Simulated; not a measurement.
## Zr2CuS4: single-point calculation (part 1 of 2)

The run: single-point calculation of Zr2CuS4 (slab, 7 atoms in the cell). Method and program: DFT, PBE, dispersion d3bj, plane waves, PAW, spin-polarised.

The structure derives from an entry of the Crystallography Open Database. Figures and captions count atoms from 1; the log counts them from 0 in places.

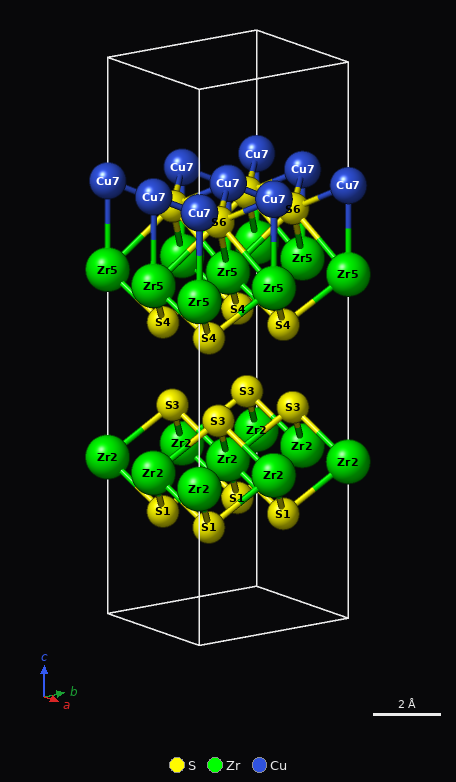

Figure 1. The input geometry (ball-and-stick view of the 2 × 2 repeat of the cell, with the vacuum cut short, seen slightly off an axis; atoms are numbered from 1 in the order of the input).

The input:
```yaml
crystal:
  lattice:
    - [3.635019696, 0.0, 0.0]
    - [-1.817509848, 3.1480194, 0.0]
    - [0.0, 0.0, 27.6441541866]
  atoms:
    - { symbol: S, position: [0.6666666666, 0.3333333333, 0.3074791126] }
    - { symbol: Zr, position: [0.0, 0.0, 0.3603186525] }
    - { symbol: S, position: [0.3333333333, 0.6666666667, 0.4131581924] }
    - { symbol: S, position: [0.6674077775, 0.3348155551, 0.5142440296] }
    - { symbol: Zr, position: [0.000605234, 0.0012104681, 0.5652693096] }
    - { symbol: S, position: [0.3342102544, 0.6684205088, 0.6304904163] }
    - { symbol: Cu, position: [0.0008951508, 0.0017903017, 0.6624211889], spin: 1.0 }
basis:
  ecutwfc: 420
kpoints:
  mp_grid: { grid: [9, 9, 1] }
hamiltonian:
  xc: pbe
  dispersion: d3bj
scf:
  occupations: { method: gaussian, width: 0.05 }
  eigensolver: { kind: davidson }
output:
  forces: true
  eigenvalues: true
magnetization:
  spin_polarized: true
efield:
  axis: 3
  dipole_correction: true
  ramp_width: 0.04
```

Launched with:
```bash
dft run input.yaml --threads 1 --pin off --max-ram 2560MiB --backend cpu --events-out ev --progress --plain --runs-dir out
```

Log:
```
Engine: dft, aarch64-unknown-linux-gnu
Pseudopotentials: kind: paw
Pseudopotential: S, paw, valence charge 6, recommended cutoff 420 eV (normal), S.paw
Pseudopotential: Zr, paw, valence charge 12, recommended cutoff 420 eV (normal), Zr.paw
Pseudopotential: Cu, paw, valence charge 19, recommended cutoff 420 eV (normal), Cu.paw
Functional definition: PBE
  parameter kappa = 0.804
  parameter beta = 0.06672455060314922
  exchange = pbe_x(kappa = kappa, mu = beta*pi^2/3)
  correlation = pbe_c(beta = beta)
Crystal: 7 atoms, lattice volume = 316.335 Å³
Basis set: ecut = 420 eV, 6069 PW (Γ), exchange–correlation on 50×50×384 points (8 copies of the dense FFT grid, shifted against one another)
Bands: 41, of which v1, the nominal top of the filled ones, is band 34 counted from 1 (33 counted from 0)
Symmetry: 2 space group operations
k-points: 25 of 81 (time reversal used)
Non-local potential: S, projectors of the file, l = 0: 2, l = 1: 2, l = 2: 2
Non-local potential: Zr, projectors of the file, l = 0: 3, l = 1: 2, l = 2: 2, l = 3: 2
Non-local potential: Cu, projectors of the file, l = 0: 3, l = 1: 2, l = 2: 3, l = 3: 1
PAW form: soft (Blöchl's): semilocal exchange-correlation on the pseudo side does not see the compensation charge
PAW one-centre angular grid: S, 110 points (default); XC on 64 Gauss nodes
PAW one-centre angular grid: Zr, 590 points (default); XC on 64 Gauss nodes
PAW one-centre angular grid: Cu, 590 points (default); XC on 64 Gauss nodes
Starting moments: Σ|m| = 1 μB on 1 of 7 sites
Initial wavefunctions: pseudopotential atomic-orbital guess
Functional: x = pbe(κ = 0.804, μ = 0.2195149727645171), c = pbe(β = 0.06672455060314922)
```

The run behind this (7 atoms in its input) took 2.1 min on one thread of Arm Neoverse V2, with a peak memory of 0.72 GiB. The host was shared with other jobs. The program was a development build.
